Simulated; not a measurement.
# Ti2Ag(001) (I4/mmm bulk, slab 8 Å thick): relaxation and tunnelling images

Aim: relax Ti2Ag(001) (I4/mmm bulk, slab 8 Å thick), then simulate its STM images at several biases.

Program: an electronic-structure code. Level of theory: DFT PBE, scalar-relativistic, plane waves, PAW. These are calculated values, not measurements.

**1. The starting structure**

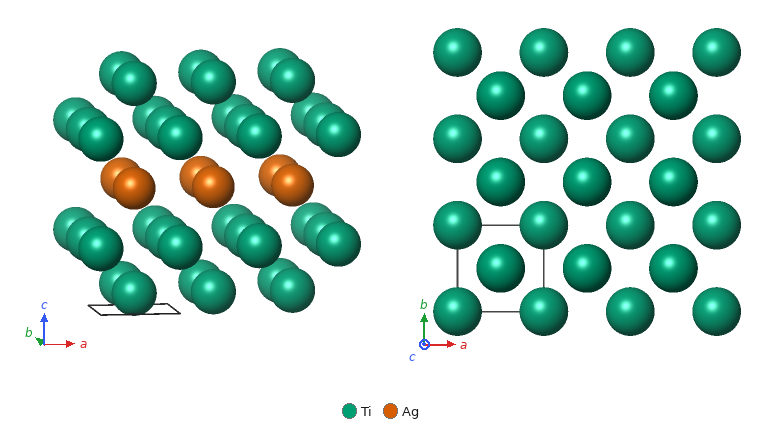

Start, viewed from the side (left, normal up) and from above (right); titanium teal, silver orange; 3×3 surface cells (two deep in side views), with atoms on the cell's edges repeated; the outline under the slab is one cell, and the vacuum is left out.

Structure file:

```xyz
5
Lattice="2.9453 0.0000 0.0000 0.0000 2.9453 0.0000 0.0000 0.0000 27.7681" Properties=species:S:1:pos:R:3 pbc="T T T"
Ti    1.4727    1.4727   10.0000
Ti    0.0000    0.0000   11.8561
Ag    1.4727    1.4727   13.8840
Ti    0.0000    0.0000   15.9120
Ti    1.4727    1.4727   17.7681
```

Slab cut from the bulk at the bulk's listed lattice constants, lower half held.

**2. Relaxing the atoms**

Input file input.yaml:

```yaml
crystal:
  lattice:
    - [2.94532824, 0.0, 0.0]
    - [0.0, 2.94532824, 0.0]
    - [0.0, 0.0, 27.768061465]
  atoms:
    - { symbol: Ti, position: [0.5, 0.5, 0.3601259675] }
    - { symbol: Ti, position: [0.0, 0.0, 0.4269690786] }
    - { symbol: Ag, position: [0.5, 0.5, 0.5] }
    - { symbol: Ti, position: [0.0, 0.0, 0.5730309214] }
    - { symbol: Ti, position: [0.5, 0.5, 0.6398740325] }
basis:
  ecutwfc: 420.0
  fft_grid_basis: typed
kpoints:
  mp_grid: { grid: [9, 9, 1] }
hamiltonian:
  xc: pbe
  pseudopotentials: { kind: paw }
scf:
  occupations: { method: gaussian, width: 0.1 }
output:
  forces: true
  eigenvalues: true
efield:
  axis: 3
  dipole_correction: true
  ramp_width: 0.04
relax:
  adjacent_minimum: "off"
  f_tol: 0.04
  max_steps: 40
  constraints: [{ sites: [0, 1] }]
```

On the command line:

```console
dft run input.yaml --threads 1 --pin off --max-ram 2211MiB --backend cpu --events-out ev --progress --plain --runs-dir out
```

Standard output:

```text
Warning: RAYON_NUM_THREADS=1 ignored (pool sized by the plan → 1); use --threads N
Engine: dft, aarch64-unknown-linux-gnu
Pseudopotentials: kind: paw
Pseudopotential: Ti, paw, valence charge 12, recommended cutoff 420 eV (normal), Ti.paw
Pseudopotential: Ag, paw, valence charge 19, recommended cutoff 420 eV (normal), Ag.paw
Functional definition: PBE
  parameter kappa = 0.804
  parameter beta = 0.06672455060314922
  exchange = pbe_x(kappa = kappa, mu = beta*pi^2/3)
  correlation = pbe_c(beta = beta)
Crystal: 5 atoms, lattice volume = 240.887 Å³
Basis set: ecut = 420 eV, 4609 PW (Γ), exchange–correlation on 40×40×384 points (8 copies of the dense FFT grid, shifted against one another)
Bands: 41, of which v1, the nominal top of the filled ones, is band 34 counted from 1 (33 counted from 0)
Symmetry: 8 space group operations
k-points: 15 of 81
Non-local potential: Ti, projectors of the file, l = 0: 3, l = 1: 2, l = 2: 3, l = 3: 1
Non-local potential: Ag, projectors of the file, l = 0: 3, l = 1: 2, l = 2: 2, l = 3: 1
PAW form: soft (Blöchl's): semilocal exchange-correlation on the pseudo side does not see the compensation charge
PAW one-centre angular grid: Ti, 590 points (default); XC on 64 Gauss nodes
PAW one-centre angular grid: Ag, 590 points (default); XC on 64 Gauss nodes
Initial density: superposition of atomic densities (neutral atoms: chi_scale 0, normalization atom), corrected by the library's trained network
Initial wavefunctions: pseudopotential atomic-orbital guess
Functional: x = pbe(κ = 0.804, μ = 0.2195149727645171), c = pbe(β = 0.06672455060314922)
SCF iter   1: F=—  HF=-17587.680430 eV  |F-HF|=—  |Δ(HF+E_count)|=         —  Δρ=4.63e-3  dr2=5.27e-1  ethr=1.77e-3  p=0.000 e·Å  D=6.49e-14 V/Å  ΔV_dip=-0.00 eV  dr2_dipole=2.17e-5  V_vac-E_F(+/−)=3.49/3.49 eV  ⟨swp⟩=8.3  Hψ=2524  notcnv=0
efield: sawtooth ramp at fractional position 0.9800 (placed from the atoms, in the widest stretch of the axis that holds none; the zero of the levels goes with the place), width 0.0400; the density the first Hamiltonian is built on has a dipole p = 0.000 e·Å; the dipole correction subtracts the counter field D = 6.49e-14 V/Å, which shifts the + side's vacuum level by -0.00 eV against the − side's; the planar-averaged density in the ramp window peaks in size at 3.4e-6 e/Å³
preconditioner: auto → LDOS  [metal: Δε(μ)=0.015 eV  Ē_g=3.837 eV  σ=0.100 eV  W_gap=0.08  n_scr=38 (ndim 8)  ℏωp=12.4 eV  f_vac=0.578  D(μ)=6.93/eV (n_scr^D=48)  β→1.0]
SCF iter   2: F=—  HF=-17587.647614 eV  |F-HF|=—  |Δ(HF+E_count)|=   3.28e-2  Δρ=3.47e-3  dr2=2.59e-1  ethr=7.87e-4  p=0.000 e·Å  D=4.24e-5 V/Å  ΔV_dip=-0.00 eV  dr2_dipole=2.63e-5  V_vac-E_F(+/−)=3.76/3.76 eV  ⟨swp⟩=2.2  Hψ=868  notcnv=0  defer=18
SCF iter   3: F=—  HF=-17587.649960 eV  |F-HF|=—  |Δ(HF+E_count)|=   2.35e-3  Δρ=2.46e-3  dr2=9.23e-2  ethr=3.87e-4  p=0.000 e·Å  D=1.98e-5 V/Å  ΔV_dip=-0.00 eV  dr2_dipole=5.07e-6  V_vac-E_F(+/−)=3.80/3.80 eV  ⟨swp⟩=2.0  Hψ=758  notcnv=0  defer=18
SCF iter   4: F=—  HF=-17587.652713 eV  |F-HF|=—  |Δ(HF+E_count)|=   2.75e-3  Δρ=1.03e-3  dr2=7.36e-3  ethr=1.38e-4  p=0.000 e·Å  D=8.76e-6 V/Å  ΔV_dip=-0.00 eV  dr2_dipole=2.15e-8  V_vac-E_F(+/−)=3.85/3.85 eV  ⟨swp⟩=2.0  Hψ=657  notcnv=0  defer=18
SCF iter   5: F=—  HF=-17587.652414 eV  |F-HF|=—  |Δ(HF+E_count)|=   2.99e-4  Δρ=3.36e-4  dr2=2.02e-3  ethr=1.10e-5  p=0.000 e·Å  D=4.59e-6 V/Å  ΔV_dip=-0.00 eV  dr2_dipole=2.34e-7  V_vac-E_F(+/−)=3.89/3.89 eV  ⟨swp⟩=2.3  Hψ=789  notcnv=0  defer=12
SCF iter   6: F=—  HF=-17587.653039 eV  |F-HF|=—  |Δ(HF+E_count)|=   6.25e-4  Δρ=2.05e-4  dr2=2.01e-4  ethr=3.01e-6  p=0.000 e·Å  D=9.72e-7 V/Å  ΔV_dip=-0.00 eV  dr2_dipole=3.37e-8  V_vac-E_F(+/−)=3.95/3.95 eV  ⟨swp⟩=2.3  Hψ=748  notcnv=0  defer=12
SCF iter   7: F=—  HF=-17587.653170 eV  |F-HF|=—  |Δ(HF+E_count)|=   1.31e-4  Δρ=1.22e-4  dr2=8.62e-5  ethr=3.00e-7  p=0.000 e·Å  D=6.83e-7 V/Å  ΔV_dip=-0.00 eV  dr2_dipole=2.88e-8  V_vac-E_F(+/−)=3.97/3.97 eV  ⟨swp⟩=2.5  Hψ=813  notcnv=0  defer=12
SCF iter   8: F=-17587.653195 eV  HF=-17587.653192 eV  |F-HF|=3.04e-6  |Δ(HF+E_count)|=   2.23e-5  Δρ=7.05e-5  dr2=1.29e-5  ethr=5.97e-8  p=-0.000 e·Å  D=-6.42e-8 V/Å  ΔV_dip=0.00 eV  dr2_dipole=4.13e-8  V_vac-E_F(+/−)=3.98/3.98 eV  ⟨swp⟩=12.5  Hψ=2726  notcnv=0
SCF 1 converged in 8 iterations: F = -17587.653195 eV  dr2 = 1.29e-5
relax step   1: F+E_penalty+E_count = -17587.65319530 eV  Δ(F+E_penalty+E_count) = +0.000e0 eV  max|allowed force component| = 4.994e-1 eV/Å  Δτ_max = 0.0000 Å  (8 SCF iters, dr2 threshold 4.00e-5 eV, accepted)
[... 15 lines left out ...]
relax step   2: F+E_penalty+E_count = -17587.64671508 eV  Δ(F+E_penalty+E_count) = +6.480e-3 eV  max|allowed force component| = 6.648e-1 eV/Å  Δτ_max = 0.1943 Å  (10 SCF iters, dr2 threshold 1.56e-5 eV, rejected (line search))
[... 15 lines left out ...]
relax step   3: F+E_penalty+E_count = -17587.67067561 eV  Δ(F+E_penalty+E_count) = -1.748e-2 eV  max|allowed force component| = 4.988e-2 eV/Å  Δτ_max = 0.0934 Å  (12 SCF iters, accepted)
[... 16 lines left out ...]
relax step   4: F+E_penalty+E_count = -17587.67104381 eV  Δ(F+E_penalty+E_count) = -3.682e-4 eV  max|allowed force component| = 2.104e-3 eV/Å  Δτ_max = 0.0215 Å  (12 SCF iters, accepted)
SCF converged after 12 iterations
Free energy (F): -17587.671044 eV
Harris-Foulkes:  -17587.671044 eV  (|F-HF|=2.94e-9)
Internal energy: -17587.637432 eV  (E = F + TS)
E sigma→0 (E₀):  -17587.654238 eV
Entropy (-TS):   -0.033611 eV (-6.722 meV/atom)
Fermi energy:    2.699005 eV
Dipole field:    D = 0.001018 V/Å  (p = 0.001356 e·Å, saw-weighted, corrected)
Work function:   Φ+ = 3.9492 eV   Φ− = 3.9775 eV
Levels:          The Fermi level and band energies are counted from a zero that moves with the ramp; work functions are not
--- Per-component energies (eV) ---
  E_band       = -1667.759563
  E_kinetic    = 1611.975132
  E_local      = -101844.860850  (includes V_loc(G=0)·N_el)
  E_nonlocal   = 112.234412
  E_hartree    = 50132.864957
  E_xc         = -572.592933
  E_vxc        = -719.736363  (∫ρ·V_xc dr)
  E_paw        = -8091.018708  (= ΣΔE_a)
  E_vpaw       = -1093.088247  (= ΣTr[D̂ρ^β])
  E_aug_tail   = 0.000804  (compensation charges beyond the density's cutoff)
  E_efield     = 0.000001  (sawtooth field / dipole correction)
  E_vefield    = -0.003066  (∫n·V_field dr)
  E_ewald      = 41063.759754
  E_smearing   = -0.033611  (= −TS)
  E_closure    = -0.000000  (closes the sum)
  Σ components = -17587.671044   (vs F -17587.671044, Δ=0.00e0)
--- Forces (eV/Å), atoms counted from 1 ---
  atom   1  Ti     0.00000000    -0.00000000     0.32904192
  atom   2  Ti    -0.00000000     0.00000000    -0.33096202
  atom   3  Ag     0.00000000     0.00000000     0.00183839
  atom   4  Ti    -0.00000000    -0.00000000    -0.00191012
  atom   5  Ti     0.00000000    -0.00000000     0.00210434
  max |Σ_I F_I| component: 1.13e-4 eV/Å
--- Band table (eV; the first three rows and the last of 15) ---
  k-point 0: bands = ["-89.8178", "-54.2711", "-54.2497", "-54.1374", "-54.0948", "-53.2620", "-53.2409", "-53.2409", "-30.6783", "-30.6678", "-30.3863", "-30.3863", "-30.3718", "-30.3718", "-30.2926", "-30.2553", "-30.1909", "-30.1909", "-30.1450", "-30.1450", "-4.0646", "-3.2769", "-2.9892", "-2.2610", "-1.7762", "-1.7762", "-1.2653", "-1.0629", "-0.2247", "1.1158", "1.2126", "1.3474", "2.5724", "2.8293", "2.9625", "3.0773", "3.7211", "3.7211", "3.8291", "3.8291", "4.0331"]
[... 3 lines left out ...]
--- Relaxed structure (4 steps of the walk, 3 accepted, 0 SCFs on fresh bases) ---
  F+E_penalty+E_count = -17587.67104381 eV   max|allowed force component| = 2.104e-3 eV/Å
  atoms:
    - { symbol: Ti, position: [0.49999999999999994, 0.49999999999999994, 0.36012596750000003] }
    - { symbol: Ti, position: [0.0, 0.0, 0.42696907860000005] }
    - { symbol: Ag, position: [0.49999999999999994, 0.49999999999999994, 0.5019710786182463] }
    - { symbol: Ti, position: [7.124275146005394e-18, 0.0, 0.5769203029073108] }
    - { symbol: Ti, position: [0.49999999999999994, 0.49999999999999994, 0.6419038058185067] }
```

It took 1.8 min on 1 thread of Arm Neoverse N1, shared host; peak memory 0.46 GiB.

Step by step:

```csv
step,energy from step 1 (eV/cell),largest force component (eV/Å)
1,0.0000,0.4994
2,0.0065,0.6648
3,-0.0175,0.0499
4,-0.0178,0.0021
```

Step 1 is the start. Step 2 was tried and not accepted.

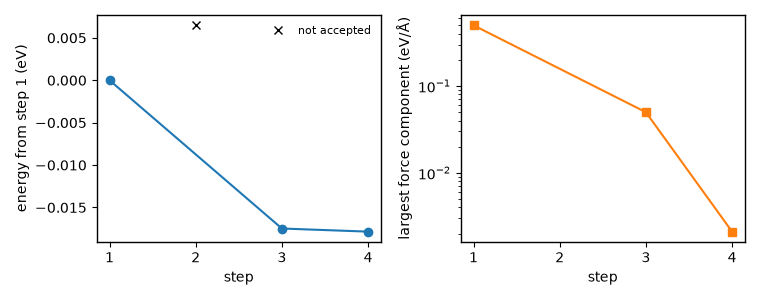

Energy and largest force along the relaxation.

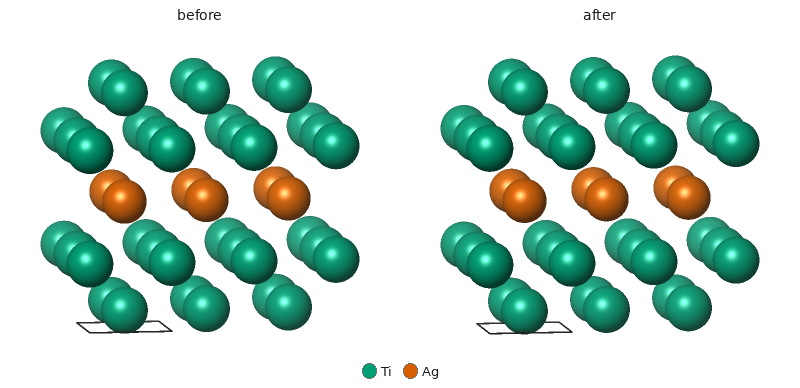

The structure before (left) and after (right) the relaxation, drawn at the same scale.

The cell repeats along c, and a dipole correction in the vacuum removes the field between the copies.

Atoms 1, 2 (counted from 1; the input counts from 0) are held at their places.

Read from this run: work function 3.95 eV (top face), 3.98 eV (bottom face).

(Continued in part 2 of 2.)
